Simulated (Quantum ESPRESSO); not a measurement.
**LiF (Griceite): modes at Γ and the response to a field**

Aim: the zone-centre modes of LiF (Griceite).

Method: DFT LDA, scalar-relativistic, plane waves, PseudoDojo norm-conserving pseudopotentials, in Quantum ESPRESSO 7.5.

**1. Set-up**

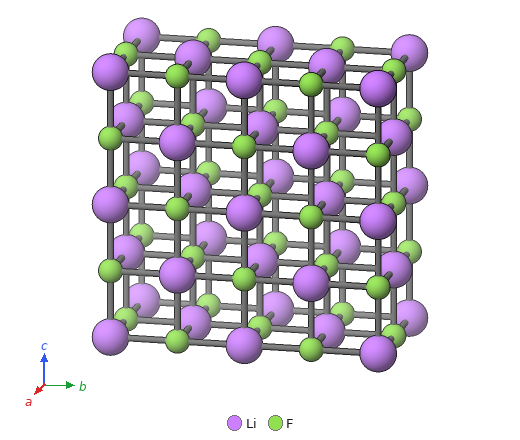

Start, viewed slightly off an axis; lithium purple, fluorine green. 1×2×2 cells are drawn. This picture shows the conventional cell, with its axes. Some periodic images of atoms are drawn too.

Structure file:

```cif
data_structure
_symmetry_space_group_name_H-M 'P 1'
_symmetry_Int_Tables_number 1
_cell_length_a 2.8482
_cell_length_b 2.8482
_cell_length_c 2.8482
_cell_angle_alpha 60.000
_cell_angle_beta 60.000
_cell_angle_gamma 60.000
_cell_volume 16.34
loop_
_atom_site_label
_atom_site_type_symbol
_atom_site_fract_x
_atom_site_fract_y
_atom_site_fract_z
_atom_site_occupancy
Li1 Li 0.00000 0.00000 0.00000 1
F2 F 0.50000 0.50000 0.50000 1
```

**2. A probe with smearing**

A cheap run with smearing and empty bands tells whether the crystal has a gap, which decides between fixed occupations and smearing later on.

probe.in

```
&control
   calculation = 'scf'
   prefix = 'x'
   outdir = './tmp'
   pseudo_dir = './pseudo'
   tprnfor = .true.
   tstress = .true.
   verbosity = 'high'
/
&system
   ibrav = 2
   celldm(1) = 7.61181683
   nat = 2
   ntyp = 2
   ecutwfc = 92.0
   occupations = 'smearing'
   smearing = 'gaussian'
   degauss = 0.01
/
&electrons
   conv_thr = 1.0d-07
   mixing_beta = 0.7
   electron_maxstep = 100
/
ATOMIC_SPECIES
 Li      6.9400  Li.upf
 F      18.9984  F.upf
ATOMIC_POSITIONS crystal
 Li     0.000000000   0.000000000   0.000000000
 F      0.500000000   0.500000000   0.500000000
K_POINTS automatic
 8 8 8 0 0 0
```

Run with:

```bash
$ OMP_NUM_THREADS=1 mpirun -n 4 pw.x -nk 4 -in probe.in > probe.out
```

Log:

```text
[banners, grids, parts of the stress and lines that vanish by symmetry left out]
Program PWSCF v.7.5
     bravais-lattice index     =            2
     lattice parameter (alat)  =       7.6118  a.u.
[...]
kinetic-energy cutoff     =      92.0000  Ry
     charge density cutoff     =     368.0000  Ry
     scf convergence threshold =      1.0E-07
[...]
Exchange-correlation= SLA  PW   NOGX NOGC
                           (   1   4   0   0   0   0   0)
[...]
48 Sym. Ops., with inversion, found
[...]
(     0          1          0      )
                  (     0          0          1      )
[...]
(  0.0000000  1.0000000  0.0000000 )
                  (  0.0000000  0.0000000  1.0000000 )
[...]
(     1          0         -1      )
                  (     0          0         -1      )
[...]
(  0.0000000 -1.0000000  0.0000000 )
[...]
(     0          1         -1      )
                  (     0          1          0      )
[...]
( -1.0000000  0.0000000  0.0000000 )
                  (  0.0000000  1.0000000  0.0000000 )
[...]
number of k points=    29  Gaussian smearing, width (Ry)=  0.0100
[...]
End of self-consistent calculation
[...]
the Fermi energy is     4.7654 ev
!    total energy              =     -63.66079766 Ry
[...]
convergence has been achieved in   7 iterations
[...]
atom    1 type  1   force =     0.00000000    0.00000000   -0.00000000
     atom    2 type  2   force =    -0.00000000   -0.00000000    0.00000000
[...]
Total force =     0.000000     Total SCF correction =     0.000000
[...]
total   stress  (Ry/bohr**3)                   (kbar)     P=      -66.98
[...]
XML data file, charge density, pseudopotentials, collected wavefunctions

   JOB DONE.
```

It took 2.5 s on 4 MPI ranks of Arm Neoverse V1, shared host.

Read from the output:

```yaml
volume_per_atom: 8.169 Å³
pressure: -6.698 GPa
gap_on_the_k_mesh: 8.864 eV
```

A gap of 8.9 eV opens on this mesh, so the crystal is taken as an insulator; the start stands at -6.7 GPa.

**3. Relaxing the cell and atoms**

The relaxation runs at a cutoff a fifth above that of the response, since stress converges more slowly with the basis than frequencies do. Forces and stress are brought to rest with tight thresholds.

relax.in

```
&control
   calculation = 'vc-relax'
   prefix = 'x'
   outdir = './tmp'
   pseudo_dir = './pseudo'
   tprnfor = .true.
   tstress = .true.
   forc_conv_thr = 2.0d-05
   etot_conv_thr = 1.0d-07
   nstep = 40
/
&system
   ibrav = 2
   celldm(1) = 7.61181683
   nat = 2
   ntyp = 2
   ecutwfc = 110
   occupations = 'fixed'
   nbnd = 7
/
&electrons
   conv_thr = 1.0d-11
   mixing_beta = 0.7
   electron_maxstep = 100
/
&ions
/
&cell
   press_conv_thr = 0.2
/
ATOMIC_SPECIES
 Li      6.9400  Li.upf
 F      18.9984  F.upf
ATOMIC_POSITIONS crystal
 Li     0.000000000   0.000000000   0.000000000
 F      0.500000000   0.500000000   0.500000000
K_POINTS automatic
 8 8 8 0 0 0
```

Run with:

```bash
$ OMP_NUM_THREADS=1 mpirun -n 4 pw.x -nk 4 -in relax.in > relax.out
```

Log:

```text
[banners, grids, parts of the stress and lines that vanish by symmetry left out]
[banner, memory and clock lines left out]
Program PWSCF v.7.5

[...]
kinetic-energy cutoff     =     110.0000  Ry
     charge density cutoff     =     440.0000  Ry
     scf convergence threshold =      1.0E-11
[...]
energy convergence thresh.=      1.0E-07
     force convergence thresh. =      2.0E-05
     press convergence thresh. =      2.0E-01
     Exchange-correlation= SLA  PW   NOGX NOGC
                           (   1   4   0   0   0   0   0)
[...]
48 Sym. Ops., with inversion, found
[...]
number of k points=    29
[...]
End of self-consistent calculation
[...]
highest occupied, lowest unoccupied level (ev):     0.5007    9.3649
!    total energy              =     -63.66082035 Ry
[...]
convergence has been achieved in   9 iterations
[...]
atom    1 type  1   force =     0.00000000    0.00000000   -0.00000000
     atom    2 type  2   force =     0.00000000    0.00000000   -0.00000000
     Total force =     0.000000     Total SCF correction =     0.000000
[...]
total   stress  (Ry/bohr**3)                   (kbar)     P=      -66.46
[...]
number of bfgs steps    =   0
[...]
CELL_PARAMETERS (alat=  7.61181683)
[...]
ATOMIC_POSITIONS (crystal)
Li              -0.0000000000       -0.0000000000        0.0000000000
F                0.5000000000        0.5000000000        0.5000000000
[...]
New effective cutoffs (rho, wfc):  448.88  112.52
[...]
End of self-consistent calculation
[...]
highest occupied, lowest unoccupied level (ev):     0.7772    9.9549
!    total energy              =     -63.66223196 Ry
[...]
convergence has been achieved in   6 iterations
[...]
atom    1 type  1   force =    -0.00000000   -0.00000000   -0.00000000
     atom    2 type  2   force =     0.00000000    0.00000000    0.00000000
     Total force =     0.000000     Total SCF correction =     0.000000
[...]
total   stress  (Ry/bohr**3)                   (kbar)     P=      -45.29
[...]
number of bfgs steps    =   1
[...]
CELL_PARAMETERS (alat=  7.61181683)
[...]
ATOMIC_POSITIONS (crystal)
Li              -0.0000000000       -0.0000000000        0.0000000000
F                0.5000000000        0.5000000000        0.5000000000
[...]
New effective cutoffs (rho, wfc):  464.67  116.47
[...]
End of self-consistent calculation
[...]
highest occupied, lowest unoccupied level (ev):     1.2214   10.9039
!    total energy              =     -63.66320717 Ry
[...]
convergence has been achieved in   7 iterations
[...]
atom    1 type  1   force =     0.00000000    0.00000000    0.00000000
     atom    2 type  2   force =     0.00000000    0.00000000    0.00000000
     Total force =     0.000000     Total SCF correction =     0.000000
[...]
total   stress  (Ry/bohr**3)                   (kbar)     P=       -6.16
[...]
number of bfgs steps    =   2
[...]
CELL_PARAMETERS (alat=  7.61181683)
[...]
ATOMIC_POSITIONS (crystal)
[...]
New effective cutoffs (rho, wfc):  467.13  117.09
[...]
End of self-consistent calculation
[...]
highest occupied, lowest unoccupied level (ev):     1.2918   11.0544
!    total energy              =     -63.66322227 Ry
[...]
convergence has been achieved in   7 iterations
[...]
atom    1 type  1   force =     0.00000000    0.00000000    0.00000000
     atom    2 type  2   force =     0.00000000    0.00000000    0.00000000
     Total force =     0.000000     Total SCF correction =     0.000000
[...]
total   stress  (Ry/bohr**3)                   (kbar)     P=        0.64
[...]
number of bfgs steps    =   3
[...]
CELL_PARAMETERS (alat=  7.61181683)
[...]
ATOMIC_POSITIONS (crystal)
[...]
New effective cutoffs (rho, wfc):  466.90  117.03
[...]
End of self-consistent calculation
[...]
highest occupied, lowest unoccupied level (ev):     1.2852   11.0403
!    total energy              =     -63.66322243 Ry
[...]
convergence has been achieved in   5 iterations
[...]
atom    1 type  1   force =     0.00000000   -0.00000000    0.00000000
     atom    2 type  2   force =    -0.00000000    0.00000000   -0.00000000
     Total force =     0.000000     Total SCF correction =     0.000000
[...]
total   stress  (Ry/bohr**3)                   (kbar)     P=       -0.01
[...]
number of bfgs steps    =   4
[...]
small trust_radius: resetting bfgs history
[...]
CELL_PARAMETERS (alat=  7.61181683)
[...]
ATOMIC_POSITIONS (crystal)
[...]
New effective cutoffs (rho, wfc):  466.90  117.03
[...]
End of self-consistent calculation
[...]
highest occupied, lowest unoccupied level (ev):     1.2852   11.0403
!    total energy              =     -63.66322243 Ry
[...]
convergence has been achieved in   2 iterations
[...]
atom    1 type  1   force =     0.00000000    0.00000000   -0.00000000
     atom    2 type  2   force =    -0.00000000   -0.00000000    0.00000000
     Total force =     0.000000     Total SCF correction =     0.000000
[...]
total   stress  (Ry/bohr**3)                   (kbar)     P=       -0.00
[...]
bfgs converged in   6 scf cycles and   5 bfgs steps
[...]
End of BFGS Geometry Optimization
     Final enthalpy           =     -63.6632224251 Ry
     File ./tmp/x.bfgs deleted, as requested
[...]
CELL_PARAMETERS (alat=  7.61181683)
[...]
ATOMIC_POSITIONS (crystal)
Li               0.0000000000       -0.0000000000        0.0000000000
F                0.5000000000        0.5000000000        0.5000000000
[...]
Final scf calculation at the relaxed structure.
[...]
kinetic-energy cutoff     =     110.0000  Ry
     charge density cutoff     =     440.0000  Ry
     scf convergence threshold =      1.0E-13
[...]
press convergence thresh. =      2.0E-01
     Exchange-correlation= SLA  PW   NOGX NOGC
                           (   1   4   0   0   0   0   0)
[...]
48 Sym. Ops., with inversion, found
[...]
number of k points=    29
[...]
End of self-consistent calculation
[...]
highest occupied, lowest unoccupied level (ev):     1.2852   11.0403
!    total energy              =     -63.66322064 Ry
[...]
convergence has been achieved in   9 iterations
[...]
atom    1 type  1   force =     0.00000000   -0.00000000    0.00000000
     atom    2 type  2   force =     0.00000000   -0.00000000    0.00000000
     Total force =     0.000000     Total SCF correction =     0.000000
[...]
total   stress  (Ry/bohr**3)                   (kbar)     P=        0.04
[...]
XML data file, charge density, pseudopotentials, collected wavefunctions
```

It took 11 s on 4 MPI ranks; 43 s of CPU time.

Relaxation path:

```
step  energy less that of the first step (eV)  largest force (eV/Å)  pressure (GPa)  volume (Å³)
   1                                   0.0000                0.0000           -6.65        16.34
   2                                  -0.0192                0.0000           -4.53        15.79
   3                                  -0.0325                0.0000           -0.62        14.99
   4                                  -0.0327                0.0000            0.06        14.87
   5                                  -0.0327                0.0000            0.00        14.89
   6                                  -0.0327                0.0000            0.00        14.89
   7                                  -0.0327                0.0000            0.00        14.89
```

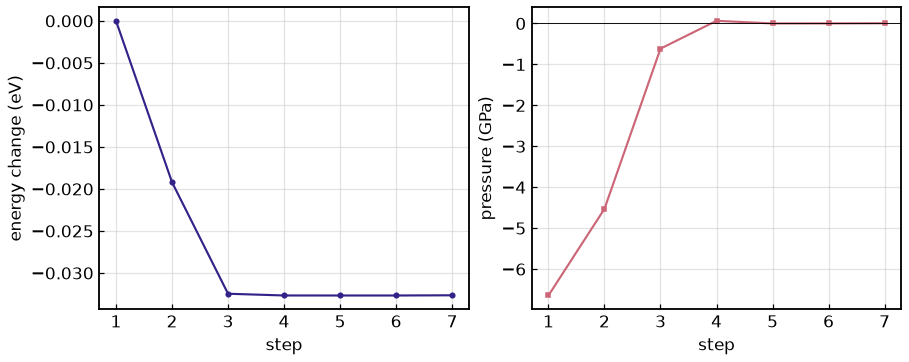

Energy and pressure along the relaxation.

```csv
"conventional cell, symmetrised",before,after,change
a (Å),4.028,3.905,-3.1 %
b (Å),4.028,3.905,-3.1 %
c (Å),4.028,3.905,-3.1 %
volume (Å³/atom),8.17,7.44,-8.9 %
```

Final coordinates:

```
Li F
1.0
    -1.95246    0.00000    1.95246
     0.00000    1.95246    1.95246
    -1.95246    1.95246    0.00000
Li F
1 1
Direct
  0.00000 0.00000 0.00000
  0.50000 0.50000 0.50000
```

The last row of the table of steps is pw.x's closing run on a basis chosen anew for the final cell, so its energy can jump.

Read from the output:

- volume per atom: 7.443 Å³
- pressure: 0.004 GPa
- gap on the k-mesh: 9.755 eV

The volume changes by -8.9 % from the cell with which this run began.

**4. Ground state**

Perturbation theory inherits every error of the wavefunctions, so the threshold is set near the limit of the arithmetic. With a gap, occupations are fixed, which also allows the response to an electric field.

scf.in

```
&control
   calculation = 'scf'
   prefix = 'x'
   outdir = './tmp'
   pseudo_dir = './pseudo'
   tprnfor = .true.
   tstress = .true.
/
&system
   ibrav = 2
   celldm(1) = 7.37922038
   nat = 2
   ntyp = 2
   ecutwfc = 92.0
   occupations = 'fixed'
   nbnd = 7
/
&electrons
   conv_thr = 1.0d-12
   mixing_beta = 0.7
   electron_maxstep = 100
/
ATOMIC_SPECIES
 Li      6.9400  Li.upf
 F      18.9984  F.upf
ATOMIC_POSITIONS crystal
 Li     0.000000000   0.000000000   0.000000000
 F      0.500000000   0.500000000   0.500000000
K_POINTS automatic
 8 8 8 0 0 0
```

Run with:

```bash
$ OMP_NUM_THREADS=1 mpirun -n 4 pw.x -nk 4 -in scf.in > scf.out
```

Log:

```text
[banners, grids, parts of the stress and lines that vanish by symmetry left out]
[banner, memory and clock lines left out]
Program PWSCF v.7.5

[...]
kinetic-energy cutoff     =      92.0000  Ry
     charge density cutoff     =     368.0000  Ry
     scf convergence threshold =      1.0E-12
[...]
Exchange-correlation= SLA  PW   NOGX NOGC
                           (   1   4   0   0   0   0   0)
[...]
48 Sym. Ops., with inversion, found
[...]
number of k points=    29
[...]
End of self-consistent calculation
[...]
highest occupied, lowest unoccupied level (ev):     1.2852   11.0404
!    total energy              =     -63.66319802 Ry
[...]
convergence has been achieved in   9 iterations
[...]
atom    1 type  1   force =     0.00000000    0.00000000   -0.00000000
     atom    2 type  2   force =    -0.00000000   -0.00000000    0.00000000
     Total force =     0.000000     Total SCF correction =     0.000000
[...]
total   stress  (Ry/bohr**3)                   (kbar)     P=       -0.10
[...]
XML data file, charge density, pseudopotentials, collected wavefunctions
```

Wall time 1.7 s (4 MPI ranks); 6.5 s of CPU time.

This step gave:

- pressure: -0.01 GPa

The cell stands at -0.01 GPa, close enough for phonons.

(Continued in part 2 of 2.)

[Host names and launcher messages were left out of these logs when they were recorded.]

[Logs are printed without paths, hosts, clocks, repeated set-up lines and the standing remarks that a program may print on its own settings, such as how far it seeks lower states.]

[Hosts, paths, dates, database ids (printed as entryN), source tags and the programs' standing remarks are cut or masked in the printed files.]
